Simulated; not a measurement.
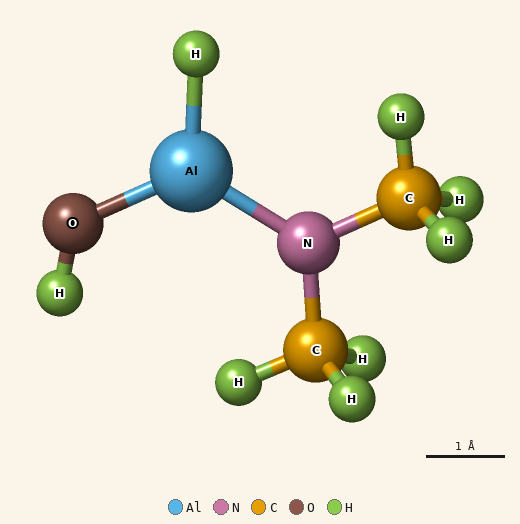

Figure 1. The starting structure (ball-and-stick view, seen at a tilt). Sticks mark near contacts.

Nudged elastic band, with input and output: C$_{2}$H$_{8}$AlNO

The run: nudged elastic band of C$_{2}$H$_{8}$AlNO. Method and program: RKS PBE0-D4/def2-SVP.

**Input**
```yaml
crystal:
  periodic: [false, false, false]
  atoms:
    - {symbol: Al, position_ang: [0.791986, 0.384054, 1.407863]}
    - {symbol: N, position_ang: [-0.001311, 0.132082, -0.157437]}
    - {symbol: C, position_ang: [-0.742913, -1.042234, -0.538483]}
    - {symbol: C, position_ang: [0.037256, 1.122093, -1.206098]}
    - {symbol: O, position_ang: [0.744542, -0.777180, 2.641988]}
    - {symbol: H, position_ang: [0.307301, -1.624449, 2.605731]}
    - {symbol: H, position_ang: [1.569127, 1.725543, 1.673182]}
    - {symbol: H, position_ang: [-0.756343, -1.777432, 0.270277]}
    - {symbol: H, position_ang: [-0.306665, -1.531000, -1.421969]}
    - {symbol: H, position_ang: [-1.787796, -0.802792, -0.784780]}
    - {symbol: H, position_ang: [0.606044, 2.000338, -0.888955]}
    - {symbol: H, position_ang: [0.510398, 0.730215, -2.118264]}
    - {symbol: H, position_ang: [-0.971724, 1.460762, -1.483154]}
basis:
  gaussian: {orbitals: def2-SVP}
hamiltonian: {xc: pbe0, dispersion: d4}
neb:
  images: 5
  climbing: true
  max_iterations: 40
  initial_path: idpp
  final_atoms:
    - {symbol: Al, position_ang: [1.306020, 0.040848, 1.476830]}
    - {symbol: N, position_ang: [-0.258611, 0.004588, 0.193391]}
    - {symbol: C, position_ang: [-0.385551, -1.234996, -0.578950]}
    - {symbol: C, position_ang: [-0.399824, 1.202931, -0.639022]}
    - {symbol: O, position_ang: [0.618802, 0.059540, 2.935531]}
    - {symbol: H, position_ang: [-0.957175, 0.018222, 0.938116]}
    - {symbol: H, position_ang: [2.591730, 0.035781, 0.546009]}
    - {symbol: H, position_ang: [-0.361008, -2.089081, 0.099034]}
    - {symbol: H, position_ang: [0.450803, -1.312961, -1.275487]}
    - {symbol: H, position_ang: [-1.320672, -1.257252, -1.146145]}
    - {symbol: H, position_ang: [-0.385730, 2.089866, -0.004303]}
    - {symbol: H, position_ang: [0.435956, 1.256385, -1.338520]}
    - {symbol: H, position_ang: [-1.334837, 1.186129, -1.206587]}
```

Run as:
```bash
dft run in.yaml --threads 8 --pin off --events-out ev --progress --plain --max-ram 19148MiB
```

**Output**
```
Functional definition: PBE0
  name "PBE0"
  cite "Adamo & Barone, J. Chem. Phys. 110, 6158 (1999) doi:10.1063/1.478522"
  cite "Perdew, Burke & Ernzerhof, Phys. Rev. Lett. 77, 3865 (1996) doi:10.1103/PhysRevLett.77.3865"
  parent pbe
  parameter a = 0.25
  parameter kappa = 0.804
  parameter beta = 0.06672455060314922
  exchange = (1 - a)*pbe_x(kappa = kappa, mu = beta*pi^2/3) + a*exact_x
  correlation = pbe_c(beta = beta)
1238 factors; integrals over basis functions are off by at most 3.2e-4 eV
mean field evaluation 1: about -12313.6083 eV, gradient 7.1e1 eV
mean field evaluation 2: about -12299.6489 eV, gradient 1.1e2 eV
mean field evaluation 4: about -12324.1199 eV, gradient 4.3e0 eV
mean field evaluation 8: about -12324.1844 eV, gradient 5.4e-2 eV
mean field -12324.18438077 eV, -452.9054223610 hartree, gradient 2.3e-5 eV, S^2 0.000000; 0 other end points of the search recorded, 0 dependent functions left out
the calculation of the forces begins
reference -12324.18441002 eV, -452.9054234360 hartree; 24, 24 occupied and 90, 90 virtual orbitals, 1238 factors
1238 factors; integrals over basis functions are off by at most 1.1e-3 eV
mean field evaluation 16: about -12309.5497 eV, gradient 7.7e1 eV
mean field evaluation 32: about -12322.3345 eV, gradient 2.4e-5 eV
mean field -12322.33445322 eV, -452.8374387776 hartree, gradient 2.4e-5 eV, S^2 0.000000; 0 other end points of the search recorded, 0 dependent functions left out
[... from here on the field's lines of each further geometry are left out, up to the last ...]
WARN: NEB end point (image 0): max|allowed force component| = 2.788e-1 eV/Å (the criterion of neb.relax_end_points is 1.000e-2). That is over neb.f_tol: it is no minimum, so the barrier can be far off. Relax it first
WARN: NEB end point (image 6): max|allowed force component| = 3.605e-1 eV/Å (the criterion of neb.relax_end_points is 1.000e-2). That is over neb.f_tol: it is no minimum, so the barrier can be far off. Relax it first
NEB iter   1: max|band force component| = 4.721e0 eV/Å  barrier→ = 4.6824 eV  barrier← = 2.8403 eV  Δτ_max = 0.2000 Å  (196 SCF iters)
NEB iter   2: max|band force component| = 4.692e0 eV/Å  barrier→ = 3.7296 eV  barrier← = 1.8875 eV  Δτ_max = 0.2000 Å  (154 SCF iters)
NEB iter   3: max|band force component| = 2.263e1 eV/Å  barrier→ = 2.7466 eV  barrier← = 0.9044 eV  Δτ_max = 0.1017 Å  (149 SCF iters)
NEB iter   4: max|band force component| = 5.648e0 eV/Å  barrier→ = 2.2185 eV  barrier← = 0.3763 eV  Δτ_max = 0.2000 Å  (147 SCF iters)
NEB iter   5: max|band force component| = 1.390e0 eV/Å  barrier→ = 1.9149 eV  barrier← = 0.0727 eV  Δτ_max = 0.1954 Å  (144 SCF iters)
NEB iter   6: max|band force component| = 9.741e-1 eV/Å  barrier→ = 1.8879 eV  barrier← = 0.0457 eV  Δτ_max = 0.1976 Å  (141 SCF iters)
NEB iter   7: max|band force component| = 3.843e-1 eV/Å  barrier→ = 1.8841 eV  barrier← = 0.0419 eV  CI = image 5  Δτ_max = 0.1990 Å  (141 SCF iters)
NEB iter   8: max|band force component| = 3.176e-1 eV/Å  barrier→ = 1.9098 eV  barrier← = 0.0676 eV  CI = image 5  Δτ_max = 0.1913 Å  (138 SCF iters)
NEB iter   9: max|band force component| = 3.247e-1 eV/Å  barrier→ = 1.9868 eV  barrier← = 0.1446 eV  CI = image 5  Δτ_max = 0.1376 Å  (143 SCF iters)
NEB iter  10: max|band force component| = 8.922e-1 eV/Å  barrier→ = 1.9918 eV  barrier← = 0.1497 eV  CI = image 5  Δτ_max = 0.0702 Å  (140 SCF iters)
NEB iter  11: max|band force component| = 3.000e-1 eV/Å  barrier→ = 1.9901 eV  barrier← = 0.1480 eV  CI = image 5  Δτ_max = 0.1391 Å  (138 SCF iters)
NEB iter  12: max|band force component| = 6.424e-1 eV/Å  barrier→ = 2.0536 eV  barrier← = 0.2115 eV  CI = image 5  Δτ_max = 0.0700 Å  (131 SCF iters)
NEB iter  13: max|band force component| = 2.824e-1 eV/Å  barrier→ = 2.0492 eV  barrier← = 0.2070 eV  CI = image 5  Δτ_max = 0.1388 Å  (137 SCF iters)
NEB iter  14: max|band force component| = 4.238e-1 eV/Å  barrier→ = 2.0716 eV  barrier← = 0.2294 eV  CI = image 5  Δτ_max = 0.0692 Å  (140 SCF iters)
NEB iter  15: max|band force component| = 3.164e-1 eV/Å  barrier→ = 2.0590 eV  barrier← = 0.2168 eV  CI = image 5  Δτ_max = 0.0698 Å  (133 SCF iters)
NEB iter  16: max|band force component| = 2.025e-1 eV/Å  barrier→ = 2.0494 eV  barrier← = 0.2072 eV  CI = image 5  Δτ_max = 0.0579 Å  (141 SCF iters)
NEB iter  17: max|band force component| = 1.523e-1 eV/Å  barrier→ = 2.0417 eV  barrier← = 0.1995 eV  CI = image 5  Δτ_max = 0.1400 Å  (133 SCF iters)
NEB iter  18: max|band force component| = 2.985e-1 eV/Å  barrier→ = 2.0427 eV  barrier← = 0.2005 eV  CI = image 5  Δτ_max = 0.0440 Å  (143 SCF iters)
NEB iter  19: max|band force component| = 8.761e-2 eV/Å  barrier→ = 2.0412 eV  barrier← = 0.1990 eV  CI = image 5  Δτ_max = 0.0143 Å  (132 SCF iters)
the calculation of the forces begins
reference -12322.32288764 eV, -452.8370137504 hartree; 24, 24 occupied and 90, 90 virtual orbitals, 1238 factors
these checks for a lower state are left out or cut short: stability, starts, cluster_reference, orbital_swaps, neighbouring_geometries, increment
1239 factors; integrals over basis functions are off by at most 1.1e-3 eV
mean field evaluation 1184: about -12322.2355 eV, gradient 2.2e-4 eV
mean field -12322.23549941 eV, -452.8338022923 hartree, gradient 1.7e-6 eV, S^2 0.000000; 0 other end points of the search recorded, 0 dependent functions left out
the calculation of the forces begins
reference -12322.23553131 eV, -452.8338034646 hartree; 24, 24 occupied and 90, 90 virtual orbitals, 1239 factors
NEB iter  20: max|band force component| = 3.875e-2 eV/Å  barrier→ = 2.0407 eV  barrier← = 0.1986 eV  CI = image 5  CI's point: of a kind that is not told: the force calls were inconclusive, a negative curvature could not be distinguished from the path's own, the only one lies far off the path, or fixed occupations may fill a level only in part  Δτ_max = 0.0000 Å  (1344 SCF iters)
```

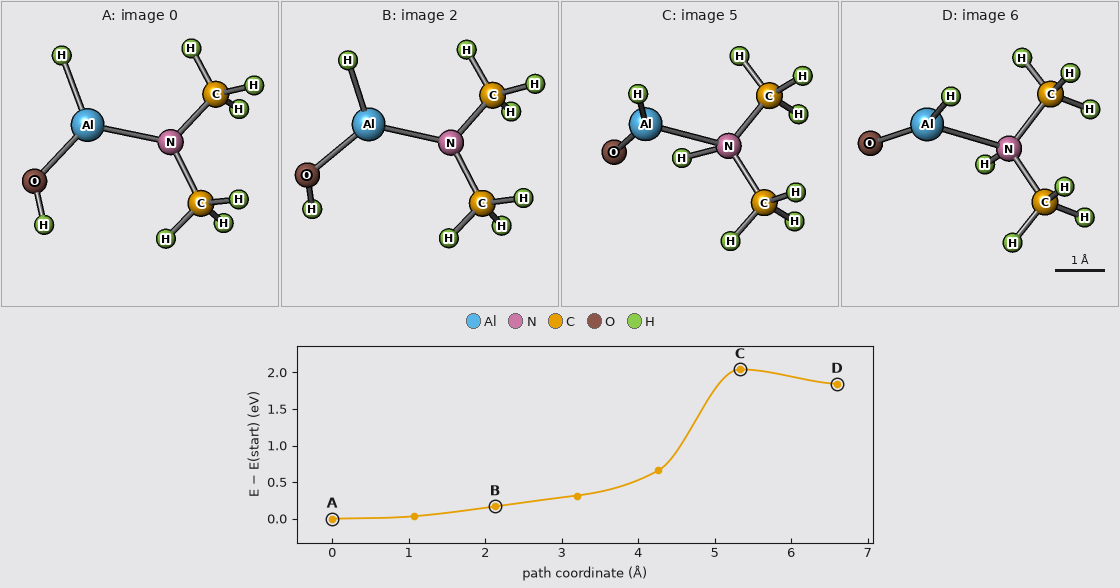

Figure 2. Images of the last band (counted from 0; ball-and-stick, seen at a tilt) above the energy along the path; the line is a cubic interpolation that uses the forces. The highest image is number 5, 2.041 eV above the start and 0.199 eV above the end (the climbing image); the end lies 1.842 eV above the start. The path is 6.60 Å long. The band converged in 20 iterations. The end points carry forces over 0.1 eV/Å, so they aren't fully relaxed minima and the barriers are approximate.

```
Total energy: -12322.35106091 eV, -452.8380490991 hartree
Atom 0 at     1.508548     0.248938     1.242023 Å, force    -0.009543     0.003986    -0.004984 eV/Å
Atom 1 at    -0.068407    -0.005648     0.089265 Å, force     0.009529    -0.009218     0.009082 eV/Å
Atom 2 at    -0.310602    -1.287154    -0.552734 Å, force    -0.001915     0.005111     0.006676 eV/Å
Atom 3 at    -0.647653     1.115918    -0.630875 Å, force    -0.001385     0.001950    -0.001306 eV/Å
Atom 4 at     0.414499     0.142445     2.480282 Å, force    -0.003622    -0.004700    -0.001771 eV/Å
Atom 5 at    -0.316540    -0.000337     1.274738 Å, force     0.008694     0.002997    -0.005328 eV/Å
Atom 6 at     2.982999     0.430735     0.717957 Å, force     0.000424     0.000205    -0.000032 eV/Å
Atom 7 at     0.037856    -2.104145     0.097815 Å, force     0.002544    -0.002494     0.001649 eV/Å
Atom 8 at     0.213097    -1.367149    -1.521014 Å, force    -0.001487    -0.002259    -0.005045 eV/Å
Atom 9 at    -1.388289    -1.442621    -0.737390 Å, force    -0.004300    -0.000073     0.002465 eV/Å
Atom 10 at    -0.514266     2.043297    -0.052877 Å, force    -0.002514     0.002885     0.005473 eV/Å
Atom 11 at    -0.179873     1.254582    -1.620838 Å, force     0.005789     0.002741    -0.002993 eV/Å
Atom 12 at    -1.731467     0.971138    -0.786452 Å, force    -0.002215    -0.001131    -0.003885 eV/Å
Dipole moment:    -0.013617    -0.034923    -0.960294 e Å
```

**The last band as extended XYZ (Å, eV, eV/Å)**
```
13
Properties=species:S:1:pos:R:3:forces:R:3 image=0 energy=-12324.39177
Al    0.7920    0.3841    1.4079    0.1355   0.2386   0.0402
N    -0.0013    0.1321   -0.1574   -0.1269  -0.0412  -0.2491
C    -0.7429   -1.0422   -0.5385    0.1788   0.2717   0.1049
C     0.0373    1.1221   -1.2061    0.0068  -0.2280   0.2788
O     0.7445   -0.7772    2.6420    0.0286  -0.0454   0.1188
H     0.3073   -1.6244    2.6057   -0.0662  -0.1863   0.0608
H     1.5691    1.7255    1.6732    0.0264   0.0386   0.0173
H    -0.7563   -1.7774    0.2703   -0.0099  -0.2054   0.2131
H    -0.3067   -1.5310   -1.4220    0.0883  -0.1528  -0.2262
H    -1.7878   -0.8028   -0.7848   -0.2771   0.0272  -0.0696
H     0.6060    2.0003   -0.8890    0.1460   0.2453   0.0587
H     0.5104    0.7302   -2.1183    0.1174  -0.0712  -0.2520
H    -0.9717    1.4608   -1.4832   -0.2476   0.1088  -0.0957
13
Properties=species:S:1:pos:R:3:forces:R:3 image=1 energy=-12324.35895
Al    0.9297    0.3323    1.3359   -0.0080   0.0078   0.0029
N     0.0417    0.0935   -0.1948   -0.0035   0.0004   0.0035
C    -0.6192   -1.1246   -0.5839   -0.0084   0.0076   0.0078
C    -0.0901    1.1485   -1.1668    0.0092   0.0004  -0.0091
O     0.6397   -0.6441    2.7012    0.0132  -0.0184  -0.0062
H    -0.1207   -1.2033    2.8606    0.0239  -0.0438  -0.0081
H     2.0164    1.4662    1.4603   -0.0320   0.0389   0.0114
H    -0.4752   -1.9119    0.1735   -0.0151   0.0093   0.0143
H    -0.2228   -1.5183   -1.5421   -0.0089  -0.0038   0.0112
H    -1.7117   -0.9927   -0.7224   -0.0076   0.0118   0.0054
H     0.4471    2.0539   -0.8397    0.0151  -0.0024  -0.0143
H     0.3150    0.8641   -2.1586    0.0104  -0.0133  -0.0054
H    -1.1499    1.4363   -1.3233    0.0116   0.0055  -0.0133
13
Properties=species:S:1:pos:R:3:forces:R:3 image=2 energy=-12324.22373
Al    1.0313    0.2585    1.2803   -0.0114   0.0072   0.0081
N     0.0595    0.0418   -0.2078   -0.0019   0.0103   0.0010
C    -0.5012   -1.2017   -0.6659   -0.0117   0.0090   0.0098
C    -0.2284    1.1540   -1.0763    0.0159  -0.0061  -0.0134
O     0.5336   -0.3854    2.7802    0.0096  -0.0381  -0.0152
H    -0.3610   -0.6851    2.9514    0.0267  -0.0728   0.0206
H     2.3831    1.0682    1.2943   -0.0387   0.0830   0.0079
H    -0.2624   -2.0264    0.0255   -0.0200   0.0057   0.0164
H    -0.1038   -1.4896   -1.6613   -0.0182  -0.0046   0.0116
H    -1.6055   -1.1650   -0.7639   -0.0155   0.0143   0.0103
H     0.2149    2.0860   -0.6857    0.0333  -0.0018  -0.0278
H     0.1600    1.0124   -2.1050    0.0140  -0.0221  -0.0139
H    -1.3201    1.3323   -1.1661    0.0181   0.0162  -0.0154
13
Properties=species:S:1:pos:R:3:forces:R:3 image=3 energy=-12324.07534
Al    1.1349    0.1954    1.2214   -0.0192   0.0171  -0.0068
N     0.0675    0.0216   -0.2103    0.0059  -0.0077  -0.0054
C    -0.3645   -1.2515   -0.7221   -0.0115  -0.0097  -0.0159
C    -0.4054    1.1463   -0.9715    0.0030   0.0130  -0.0232
O     0.4805   -0.0569    2.7782    0.0314  -0.0281   0.0421
H    -0.4661   -0.1977    2.8573   -0.0045  -0.0417   0.0990
H     2.6642    0.5830    1.1930   -0.0260   0.0462   0.0115
H    -0.0500   -2.0768   -0.0595   -0.0010   0.0033  -0.0141
H     0.0506   -1.4723   -1.7275   -0.0195   0.0026  -0.0136
H    -1.4687   -1.3178   -0.8106   -0.0045   0.0053   0.0065
H    -0.1134    2.0992   -0.4964    0.0303   0.0050  -0.0388
H    -0.0167    1.1700   -2.0101    0.0042  -0.0195  -0.0289
H    -1.5131    1.1574   -1.0421    0.0116   0.0141  -0.0123
13
Properties=species:S:1:pos:R:3:forces:R:3 image=4 energy=-12323.73298
Al    1.3153    0.1966    1.1458   -0.0689  -0.0005  -0.0961
N     0.0531    0.0040   -0.1274    0.0653  -0.0350  -0.1345
C    -0.2897   -1.2856   -0.6624    0.0163  -0.0077  -0.0768
C    -0.5459    1.1242   -0.7980    0.0214   0.0129  -0.0844
O     0.4115    0.1752    2.6014    0.0458   0.0062   0.0713
H    -0.4553    0.0670    2.1699   -0.0205   0.0258   0.5725
H     2.8818    0.3498    1.0185   -0.0484  -0.0002   0.0961
H     0.0091   -2.0934    0.0315    0.0282   0.0110  -0.0669
H     0.1850   -1.5011   -1.6407   -0.0397  -0.0646  -0.0938
H    -1.3848   -1.3902   -0.8020    0.0107   0.0140  -0.0086
H    -0.4022    2.0535   -0.2170    0.0233   0.0007  -0.0616
H    -0.1360    1.3049   -1.8118   -0.0479   0.0496  -0.1029
H    -1.6420    0.9952   -0.9079    0.0142  -0.0121  -0.0142
13
Properties=species:S:1:pos:R:3:forces:R:3 image=5 energy=-12322.35103
Al    1.5085    0.2489    1.2420   -0.0095   0.0040  -0.0050
N    -0.0684   -0.0056    0.0893    0.0095  -0.0092   0.0091
C    -0.3106   -1.2872   -0.5527   -0.0019   0.0051   0.0067
C    -0.6477    1.1159   -0.6309   -0.0014   0.0019  -0.0013
O     0.4145    0.1424    2.4803   -0.0036  -0.0047  -0.0018
H    -0.3165   -0.0003    1.2747    0.0087   0.0030  -0.0053
H     2.9830    0.4307    0.7180    0.0004   0.0002   0.0000
H     0.0379   -2.1041    0.0978    0.0025  -0.0025   0.0016
H     0.2131   -1.3671   -1.5210   -0.0015  -0.0023  -0.0050
H    -1.3883   -1.4426   -0.7374   -0.0043  -0.0001   0.0025
H    -0.5143    2.0433   -0.0529   -0.0025   0.0029   0.0055
H    -0.1799    1.2546   -1.6208    0.0058   0.0027  -0.0030
H    -1.7315    0.9711   -0.7865   -0.0022  -0.0011  -0.0039
13
Properties=species:S:1:pos:R:3:forces:R:3 image=6 energy=-12322.54959
Al    1.5632    0.0684    1.2001    0.1585   0.0042  -0.1470
N    -0.2169   -0.0015    0.2393   -0.0622  -0.0082  -0.3605
C    -0.4620   -1.2426   -0.5015    0.0466   0.2644   0.1928
C    -0.5409    1.1944   -0.5440    0.0642  -0.2533   0.2030
O     1.1674    0.0696    2.7633   -0.0490   0.0019   0.3015
H    -0.7602   -0.0046    1.1039   -0.1013   0.0001   0.2002
H     2.6469    0.0936    0.0406    0.0141   0.0002  -0.0437
H    -0.2895   -2.0968    0.1545    0.0542  -0.2424   0.1649
H     0.2272   -1.3008   -1.3455    0.1872  -0.0374  -0.2278
H    -1.4876   -1.2852   -0.8795   -0.2673  -0.0289  -0.1050
H    -0.4251    2.0806    0.0813    0.0385   0.2507   0.1565
H     0.1442    1.2677   -1.3901    0.1847   0.0414  -0.2292
H    -1.5666    1.1573   -0.9224   -0.2682   0.0074  -0.1055
```

**Summary**

```json
{"quantity": "outcome", "value": "converged"}
{"quantity": "barrier, forward", "value": "2.041 eV"}
{"quantity": "barrier, backward", "value": "0.199 eV"}
{"quantity": "dipole moment (one image of the band)", "value": "4.62 D"}
{"quantity": "hardware", "value": "8 threads of Oxide Virtual Turin-like, 27 GiB of memory available, shared host"}
{"quantity": "wall time", "value": "3.6 min (CPU time 17 min)"}
{"quantity": "peak memory", "value": "0.58 GiB"}
```
